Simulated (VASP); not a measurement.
# CaAs2Pd2: structure and properties in VASP, part 5 of 6

Aim: relax CaAs2Pd2 with rev-vdW-DF2, compute its properties on that cell and hold them against experiment. The start is a computed cell from the Materials Project.

VASP 6.6.1; rev-vdW-DF2; plane waves and PAW (Ca_sv, As, Pd).

So far. Step 5 (Density of states (rev-vdW-DF2)): The finer mesh and the other smearing move the Fermi level by +0.05 eV from the 7×7×7 run, a small shift, which tests the Fermi level alone. Of the states within 0.3 eV of the Fermi level, the largest shares in the PAW spheres are Pd d 39 %, As p 17 % and Pd p 6 %. The rest lies in smaller channels or between the spheres. Step 6 (Vibrations at Γ (rev-vdW-DF2)): The three acoustic modes lie within 0.1 cm⁻¹ of zero, and all others are real.

## 7. Volume scan with rev-vdW-DF2

An equation of state needs energies on both sides of the minimum, all on one mesh and cutoff.

Contents of INCAR:

```
SYSTEM = CaAs2Pd2
PREC = Accurate
ENCUT = 400
EDIFF = 1E-06
NELM = 100
ISMEAR = 1
SIGMA = 0.2
LREAL = .FALSE.
ALGO = Normal
GGA = MK
AGGAC = 0
LUSE_VDW = .TRUE.
PARAM1 = 0.1234
PARAM2 = 0.711357
ZAB_VDW = -1.8867
LASPH = .TRUE.
NBANDS = 26
LORBIT = 11
LWAVE = .FALSE.
LCHARG = .FALSE.
KPAR = 4
ISIF = 2
```

Contents of POSCAR:

```
CaAs2Pd2
1.0
   -2.1145481088      2.1145481088      5.0099054883
    2.1145481088     -2.1145481088      5.0099054883
    2.1145481088      2.1145481088     -5.0099054883
Ca As Pd
1 2 2
Direct
    0.0000000000      0.0000000000      0.0000000000
    0.3790456275      0.3790456275      0.0000000000
    0.6209543725      0.6209543725      0.0000000000
    0.7500000000      0.2500000000      0.5000000000
    0.2500000000      0.7500000000      0.5000000000
```

Contents of KPOINTS:

```
Automatic mesh
0
Gamma
7 7 7
0 0 0
```

Potentials, in the order of the species: Ca_sv, As and Pd (PBE family, release 64).

Command:

```sh
> mpirun -np 4 vasp_std
```

The program printed:

```text
[... set-up lines as in an earlier step ...]
 entering main loop
       N       E                     dE             d eps       ncg     rms          rms(c)
DAV:   1     0.248525481857E+03    0.24853E+03   -0.16759E+04  2080   0.119E+03
DAV:   2    -0.401274830034E+01   -0.25254E+03   -0.24677E+03  2276   0.304E+02
DAV:   3    -0.156679793920E+02   -0.11655E+02   -0.11426E+02  2986   0.605E+01
DAV:   4    -0.160455224324E+02   -0.37754E+00   -0.37666E+00  3262   0.941E+00
DAV:   5    -0.160494172924E+02   -0.38949E-02   -0.38931E-02  2920   0.934E-01    0.129E+01
DAV:   6    -0.156151097824E+02    0.43431E+00   -0.43120E+00  2662   0.149E+01    0.718E+00
DAV:   7    -0.154822577963E+02    0.13285E+00   -0.90005E-01  2638   0.749E+00    0.420E+00
DAV:   8    -0.154515895645E+02    0.30668E-01   -0.72917E-02  2526   0.190E+00    0.406E-01
DAV:   9    -0.154485850861E+02    0.30045E-02   -0.15416E-02  2616   0.871E-01    0.161E-01
DAV:  10    -0.154487096328E+02   -0.12455E-03   -0.15766E-03  2752   0.239E-01    0.817E-02
DAV:  11    -0.154487492184E+02   -0.39586E-04   -0.21259E-04  2760   0.868E-02    0.191E-02
DAV:  12    -0.154487449490E+02    0.42694E-05   -0.43183E-05  2648   0.488E-02    0.705E-03
DAV:  13    -0.154487447781E+02    0.17096E-06   -0.47671E-06  2506   0.168E-02
   1 F= -.15448745E+02 E0= -.15451207E+02  d E =0.738747E-02
```

The job ended after 93 s (4 MPI ranks of AMD EPYC 7R43, shared host; peak memory 2.4 GiB).

From OUTCAR (step 7):

```text
   ENCUT  =  400.0 eV  29.40 Ry    5.42 a.u.   9.51  9.51  9.51*2*pi/ulx,y,z

   NELECT =      40.0000    total number of electrons

 E-fermi :   7.5016

 k-point     1 :       0.0000    0.0000    0.0000
  band No.  band energies     occupation
    ...
     15       4.7757      2.00000
     16       5.1426      2.00000
     17       6.0490      2.00000
     18       6.0490      2.00000
     19       6.1240      2.00000
     20       8.0175     -0.00161
     21       8.0175     -0.00161
     22       8.1881     -0.00001
     23       9.3288     -0.00000
     24      10.9148     -0.00000
    ...

Total vdW correction in eV:      6.7453171

  Total        4.1044817      4.1044817      3.8564156      0.0000000     -0.0000000      0.0000000
  in kB       73.3912427     73.3912427     68.9556324      0.0000000     -0.0000000      0.0000000
  external PRESSURE =      71.9127059 kB  Pullay stress =       0.0000000 kB

 POSITION                                       TOTAL-FORCE (eV/Angst)
 -----------------------------------------------------------------------------------
      0.00000      0.00000      0.00000         0.000000      0.000000     -0.000000
      0.00000      0.00000      3.79797        -0.000000     -0.000000      0.367512
      0.00000      0.00000      6.22185        -0.000000     -0.000000     -0.367512
      0.00000      2.11455      2.50495         0.000000      0.000000      0.000000
      2.11455      0.00000      2.50495         0.000000      0.000000      0.000000
 -----------------------------------------------------------------------------------
    total drift:                                0.000000     -0.000000     -0.000000

  FREE ENERGIE OF THE ION-ELECTRON SYSTEM (eV)
  ---------------------------------------------------
  free  energy   TOTEN  =       -15.4487447781 eV

  energy  without entropy=      -15.4561322433  energy(sigma->0) =      -15.45120727

Total vdW correction in eV:      6.7452733

[... 3 parts as in an earlier step ...]

[... 13 further parts left out ...]
```

The scan keeps the cell's shape and the fractional positions fixed.

This step gave:

- irreducible k-points: 40
- free energy (TOTEN): -15.45 eV
- energy at zero smearing: -15.45 eV
- Fermi energy: 7.502 eV
- pressure: 7.191 GPa

Force by atom:

| atom | x (eV/Å) | y (eV/Å) | z (eV/Å) | size |
| --- | --- | --- | --- | --- |
| Ca1 | 0.000 | 0.000 | 0.000 | 0.000 |
| As2 | 0.000 | 0.000 | 0.368 | 0.368 |
| As3 | 0.000 | 0.000 | -0.368 | 0.368 |
| Pd4 | 0.000 | 0.000 | 0.000 | 0.000 |
| Pd5 | 0.000 | 0.000 | 0.000 | 0.000 |

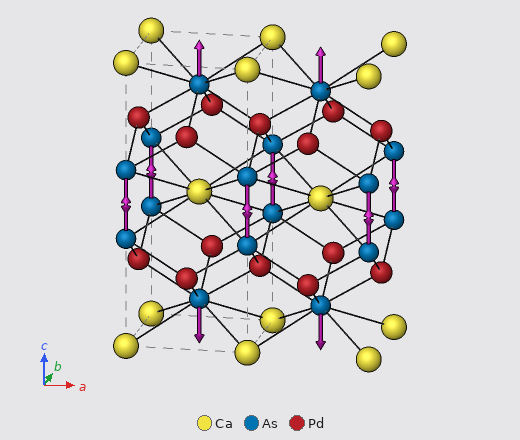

Force as arrows, the longest 0.368 eV/Å. 2×1×1 conventional cells are drawn. Some periodic images of atoms are drawn too.

The pressure here is 7.19 GPa.

## 8. Volume scan with rev-vdW-DF2 (run 2)

INCAR is that of step 7.

POSCAR: that of step 7 with these lines changed.

```diff
@@ -2,5 +2,5 @@
 1.0
-   -2.1145481088      2.1145481088      5.0099054883
-    2.1145481088     -2.1145481088      5.0099054883
-    2.1145481088      2.1145481088     -5.0099054883
+   -2.1294397833      2.1294397833      5.0451876753
+    2.1294397833     -2.1294397833      5.0451876753
+    2.1294397833      2.1294397833     -5.0451876753
 Ca As Pd
```

KPOINTS is that of step 7.

Command:

```sh
> mpirun -np 4 vasp_std
```

The program printed:

```text
[... set-up lines as in an earlier step ...]
 entering main loop
       N       E                     dE             d eps       ncg     rms          rms(c)
DAV:   1     0.240293065826E+03    0.24029E+03   -0.16521E+04  2080   0.119E+03
DAV:   2    -0.414584399345E+01   -0.24444E+03   -0.23862E+03  2256   0.299E+02
DAV:   3    -0.157209186127E+02   -0.11575E+02   -0.11366E+02  2982   0.598E+01
DAV:   4    -0.160731861380E+02   -0.35227E+00   -0.35125E+00  3234   0.920E+00
DAV:   5    -0.160778035664E+02   -0.46174E-02   -0.46150E-02  2936   0.984E-01    0.123E+01
DAV:   6    -0.156790513179E+02    0.39875E+00   -0.40245E+00  2652   0.144E+01    0.684E+00
DAV:   7    -0.155516247986E+02    0.12743E+00   -0.85599E-01  2632   0.725E+00    0.401E+00
DAV:   8    -0.155229637110E+02    0.28661E-01   -0.73664E-02  2608   0.189E+00    0.389E-01
DAV:   9    -0.155200940859E+02    0.28696E-02   -0.15245E-02  2670   0.857E-01    0.157E-01
DAV:  10    -0.155202203449E+02   -0.12626E-03   -0.15620E-03  2774   0.240E-01    0.797E-02
DAV:  11    -0.155202633810E+02   -0.43036E-04   -0.21711E-04  2690   0.875E-02    0.187E-02
DAV:  12    -0.155202593101E+02    0.40710E-05   -0.44292E-05  2654   0.486E-02    0.692E-03
DAV:  13    -0.155202591569E+02    0.15316E-06   -0.49604E-06  2502   0.166E-02
   1 F= -.15520259E+02 E0= -.15522818E+02  d E =0.767677E-02
```

Run time: 97 s. Hardware: 4 MPI ranks; peak memory 2.4 GiB; 6.4 min of CPU time.

OUTCAR, selected parts (step 8):

```text
   ENCUT  =  400.0 eV  29.40 Ry    5.42 a.u.   9.58  9.58  9.58*2*pi/ulx,y,z

   NELECT =      40.0000    total number of electrons

 E-fermi :   7.2514

 k-point     1 :       0.0000    0.0000    0.0000
  band No.  band energies     occupation
    ...
     15       4.5870      2.00000
     16       4.9559      2.00000
     17       5.8503      2.00000
     18       5.8503      2.00000
     19       5.9049      2.00000
     20       7.7599     -0.00191
     21       7.7599     -0.00191
     22       7.9876     -0.00000
     23       8.9883     -0.00000
     24      10.6387     -0.00000
    ...

Total vdW correction in eV:      6.8098371

  Total        2.6419522      2.6419522      2.4732679      0.0000000      0.0000000      0.0000000
  in kB       46.2559387     46.2559387     43.3025731      0.0000000      0.0000000      0.0000000
  external PRESSURE =      45.2714835 kB  Pullay stress =       0.0000000 kB

 POSITION                                       TOTAL-FORCE (eV/Angst)
 -----------------------------------------------------------------------------------
      0.00000      0.00000      0.00000         0.000000      0.000000     -0.000000
      0.00000      0.00000      3.82471        -0.000000     -0.000000      0.231591
      0.00000      0.00000      6.26566         0.000000      0.000000     -0.231591
      0.00000      2.12944      2.52259         0.000000      0.000000     -0.000000
      2.12944      0.00000      2.52259         0.000000      0.000000     -0.000000
 -----------------------------------------------------------------------------------
    total drift:                                0.000000     -0.000000     -0.000000

  FREE ENERGIE OF THE ION-ELECTRON SYSTEM (eV)
  ---------------------------------------------------
  free  energy   TOTEN  =       -15.5202591569 eV

  energy  without entropy=      -15.5279359312  energy(sigma->0) =      -15.52281808

Total vdW correction in eV:      6.8097937

[... 3 parts as in an earlier step ...]

[... 13 further parts left out ...]
```

Numbers from this step:

| Quantity | Value |
| --- | --- |
| free energy (TOTEN) | -15.52 eV |
| energy at zero smearing | -15.52 eV |
| Fermi energy | 7.251 eV |
| pressure | 4.527 GPa |

Force by atom:

| atom | x (eV/Å) | y (eV/Å) | z (eV/Å) | size |
| --- | --- | --- | --- | --- |
| Ca1 | 0.000 | 0.000 | 0.000 | 0.000 |
| As2 | 0.000 | 0.000 | 0.232 | 0.232 |
| As3 | 0.000 | 0.000 | -0.232 | 0.232 |
| Pd4 | 0.000 | 0.000 | 0.000 | 0.000 |
| Pd5 | 0.000 | 0.000 | 0.000 | 0.000 |

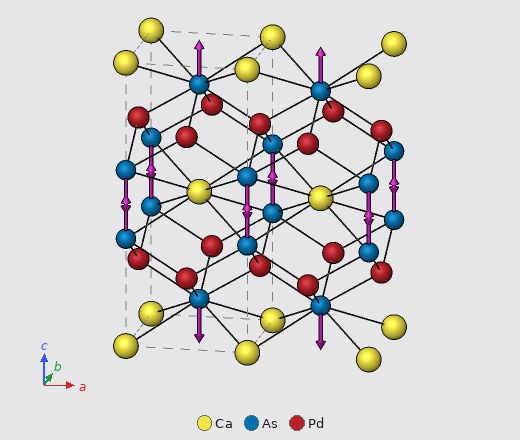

Force as arrows, the longest 0.232 eV/Å. 2×1×1 conventional cells are drawn. Some periodic images of atoms are drawn too.

The pressure falls from 7.19 to 4.53 GPa.

## 9. Volume scan with rev-vdW-DF2 (run 3)

INCAR is that of step 8.

POSCAR: that of step 8 with these lines changed.

```diff
@@ -2,5 +2,5 @@
 1.0
-   -2.1294397833      2.1294397833      5.0451876753
-    2.1294397833     -2.1294397833      5.0451876753
-    2.1294397833      2.1294397833     -5.0451876753
+   -2.1441260390      2.1441260390      5.0799831726
+    2.1441260390     -2.1441260390      5.0799831726
+    2.1441260390      2.1441260390     -5.0799831726
 Ca As Pd
```

KPOINTS is that of step 8.

Command:

```sh
> mpirun -np 4 vasp_std
```

The program printed:

```text
[... set-up lines as in an earlier step ...]
 entering main loop
       N       E                     dE             d eps       ncg     rms          rms(c)
DAV:   1     0.249264714231E+03    0.24926E+03   -0.16718E+04  2080   0.119E+03
DAV:   2    -0.352226213239E+01   -0.25279E+03   -0.24658E+03  2242   0.302E+02
DAV:   3    -0.156561788638E+02   -0.12134E+02   -0.11905E+02  3006   0.606E+01
DAV:   4    -0.160757999333E+02   -0.41962E+00   -0.41857E+00  3280   0.972E+00
[...]
DAV:  11    -0.155618014748E+02   -0.46441E-04   -0.21527E-04  2720   0.858E-02    0.191E-02
DAV:  12    -0.155617978087E+02    0.36661E-05   -0.42590E-05  2672   0.474E-02    0.678E-03
DAV:  13    -0.155617976967E+02    0.11201E-06   -0.50015E-06  2528   0.167E-02
   1 F= -.15561798E+02 E0= -.15564560E+02  d E =0.828721E-02
```

Elapsed: 1.7 min, on 4 MPI ranks; peak memory 2.4 GiB.

Parts of OUTCAR (step 9):

```text
  Total        1.2888145      1.2888145      1.1817118      0.0000000      0.0000000      0.0000000
  in kB       22.1043692     22.1043692     20.2674576      0.0000000      0.0000000      0.0000000
  external PRESSURE =      21.4920653 kB  Pullay stress =       0.0000000 kB

 POSITION                                       TOTAL-FORCE (eV/Angst)
 -----------------------------------------------------------------------------------
      0.00000      0.00000      0.00000        -0.000000     -0.000000      0.000000
      0.00000      0.00000      3.85109         0.000000      0.000000      0.110284
      0.00000      0.00000      6.30888         0.000000      0.000000     -0.110284
     -0.00000      2.14413      2.53999        -0.000000     -0.000000      0.000000
      2.14413     -0.00000      2.53999        -0.000000     -0.000000      0.000000
 -----------------------------------------------------------------------------------
    total drift:                                0.000000     -0.000000     -0.000000

  FREE ENERGIE OF THE ION-ELECTRON SYSTEM (eV)
  ---------------------------------------------------
  free  energy   TOTEN  =       -15.5617976967 eV

  energy  without entropy=      -15.5700849077  energy(sigma->0) =      -15.56456010

[... 1 part as in an earlier step ...]

[... 2 further parts left out ...]
[key lines of the parts left out:]
E-fermi :   7.0149
```

The pressure falls from 4.53 to 2.15 GPa.

The run ends at a pressure of 2.15 GPa, with forces up to 0.11 eV/Å.

## 10. Volume scan with rev-vdW-DF2 (run 4)

INCAR is that of step 9.

POSCAR: that of step 9 with these lines changed.

```diff
@@ -2,5 +2,5 @@
 1.0
-   -2.1441260390      2.1441260390      5.0799831726
-    2.1441260390     -2.1441260390      5.0799831726
-    2.1441260390      2.1441260390     -5.0799831726
+   -2.1586138166      2.1586138166      5.1143084245
+    2.1586138166     -2.1586138166      5.1143084245
+    2.1586138166      2.1586138166     -5.1143084245
 Ca As Pd
```

KPOINTS is that of step 9.

Command:

```sh
> mpirun -np 4 vasp_std
```

The program printed:

```text
[... set-up lines as in an earlier step ...]
 entering main loop
       N       E                     dE             d eps       ncg     rms          rms(c)
DAV:   1     0.243035205275E+03    0.24304E+03   -0.16576E+04  2080   0.118E+03
DAV:   2    -0.346493203016E+01   -0.24650E+03   -0.24069E+03  2228   0.298E+02
DAV:   3    -0.156096524123E+02   -0.12145E+02   -0.11903E+02  2930   0.604E+01
DAV:   4    -0.160530608907E+02   -0.44341E+00   -0.44251E+00  3374   0.100E+01
[...]
DAV:  11    -0.155764186927E+02   -0.50500E-04   -0.21579E-04  2690   0.855E-02    0.197E-02
DAV:  12    -0.155764153197E+02    0.33730E-05   -0.44438E-05  2692   0.480E-02    0.692E-03
DAV:  13    -0.155764151827E+02    0.13697E-06   -0.54489E-06  2492   0.174E-02
   1 F= -.15576415E+02 E0= -.15579360E+02  d E =0.883336E-02
```

The job ended after 1.7 min (4 MPI ranks; peak memory 2.4 GiB; 6.6 min of CPU time).

Parts of OUTCAR (step 10):

```text
  Total        0.0330107      0.0330107     -0.0356664      0.0000000      0.0000000      0.0000000
  in kB        0.5548402      0.5548402     -0.5994778      0.0000000      0.0000000      0.0000000
  external PRESSURE =       0.1700675 kB  Pullay stress =       0.0000000 kB

 POSITION                                       TOTAL-FORCE (eV/Angst)
 -----------------------------------------------------------------------------------
      0.00000      0.00000      0.00000         0.000000      0.000000     -0.000000
      0.00000      0.00000      3.87711        -0.000000     -0.000000      0.005299
      0.00000      0.00000      6.35150         0.000000      0.000000     -0.005299
      0.00000      2.15861      2.55715         0.000000      0.000000      0.000000
      2.15861      0.00000      2.55715         0.000000      0.000000      0.000000
 -----------------------------------------------------------------------------------
    total drift:                               -0.000000     -0.000000     -0.000000

  FREE ENERGIE OF THE ION-ELECTRON SYSTEM (eV)
  ---------------------------------------------------
  free  energy   TOTEN  =       -15.5764151827 eV

  energy  without entropy=      -15.5852485438  energy(sigma->0) =      -15.57935964

[... 2 parts as in an earlier step ...]

[... 1 further part left out ...]
[key lines of the parts left out:]
E-fermi :   6.7910
```

The pressure falls from 2.15 to 0.02 GPa.

The run ends at a pressure of 0.02 GPa, with forces up to 0.0053 eV/Å.

## 11. Volume scan with rev-vdW-DF2 (run 5)

INCAR is that of step 10.

POSCAR: that of step 10 with these lines changed.

```diff
@@ -2,5 +2,5 @@
 1.0
-   -2.1586138166      2.1586138166      5.1143084245
-    2.1586138166     -2.1586138166      5.1143084245
-    2.1586138166      2.1586138166     -5.1143084245
+   -2.1729096890      2.1729096890      5.1481790038
+    2.1729096890     -2.1729096890      5.1481790038
+    2.1729096890      2.1729096890     -5.1481790038
 Ca As Pd
```

KPOINTS is that of step 10.

Command:

```sh
> mpirun -np 4 vasp_std
```

The program printed:

```text
[... set-up lines as in an earlier step ...]
 entering main loop
       N       E                     dE             d eps       ncg     rms          rms(c)
DAV:   1     0.240536581972E+03    0.24054E+03   -0.16467E+04  2080   0.118E+03
DAV:   2    -0.419342263914E+01   -0.24473E+03   -0.23823E+03  2292   0.295E+02
DAV:   3    -0.156362381179E+02   -0.11443E+02   -0.11234E+02  2992   0.588E+01
DAV:   4    -0.160105952311E+02   -0.37436E+00   -0.37364E+00  3302   0.928E+00
[...]
DAV:  11    -0.155669861544E+02   -0.53555E-04   -0.20961E-04  2730   0.831E-02    0.199E-02
DAV:  12    -0.155669836628E+02    0.24916E-05   -0.39671E-05  2702   0.449E-02    0.671E-03
DAV:  13    -0.155669835746E+02    0.88185E-07   -0.52143E-06  2496   0.170E-02
   1 F= -.15566984E+02 E0= -.15569994E+02  d E =0.903148E-02
```

Wall time 1.9 min (4 MPI ranks); peak memory 2.4 GiB.

Parts of OUTCAR (step 11):

```text
  Total       -1.1303574     -1.1303574     -1.1771484      0.0000000      0.0000000      0.0000000
  in kB      -18.6264197    -18.6264197    -19.3974575      0.0000000      0.0000000      0.0000000
  external PRESSURE =     -18.8834323 kB  Pullay stress =       0.0000000 kB

 POSITION                                       TOTAL-FORCE (eV/Angst)
 -----------------------------------------------------------------------------------
      0.00000      0.00000      0.00000        -0.000000     -0.000000     -0.000000
      0.00000      0.00000      3.90279        -0.000000     -0.000000     -0.089235
      0.00000      0.00000      6.39357         0.000000      0.000000      0.089235
      0.00000      2.17291      2.57409        -0.000000     -0.000000     -0.000000
      2.17291      0.00000      2.57409        -0.000000     -0.000000     -0.000000
 -----------------------------------------------------------------------------------
    total drift:                                0.000000     -0.000000     -0.000000

  FREE ENERGIE OF THE ION-ELECTRON SYSTEM (eV)
  ---------------------------------------------------
  free  energy   TOTEN  =       -15.5669835746 eV

  energy  without entropy=      -15.5760150549  energy(sigma->0) =      -15.56999407

[... 1 part as in an earlier step ...]

[... 2 further parts left out ...]
[key lines of the parts left out:]
E-fermi :   6.5778
```

The pressure falls from 0.02 to -1.89 GPa.

The run ends at a pressure of -1.89 GPa, with forces up to 0.089 eV/Å.

(Continued in part 6 of 6.)

[Lines on the potential files, build, host, timing and source positions are cut from VASP's logs without a mark.]

[Logs are printed without paths, hosts, clocks, repeated set-up lines and the standing remarks that a program may print on its own settings, such as how far it seeks lower states.]

[Hosts, paths, dates, database ids (printed as entryN), source tags and the programs' standing remarks are cut or masked in the printed files.]

[A measured line is paired with the nearest computed mode of its activity, which favours agreement.]

[In band tables of VASP the shares of atoms and orbitals are scaled to a sum of 1 inside the atoms' spheres.]
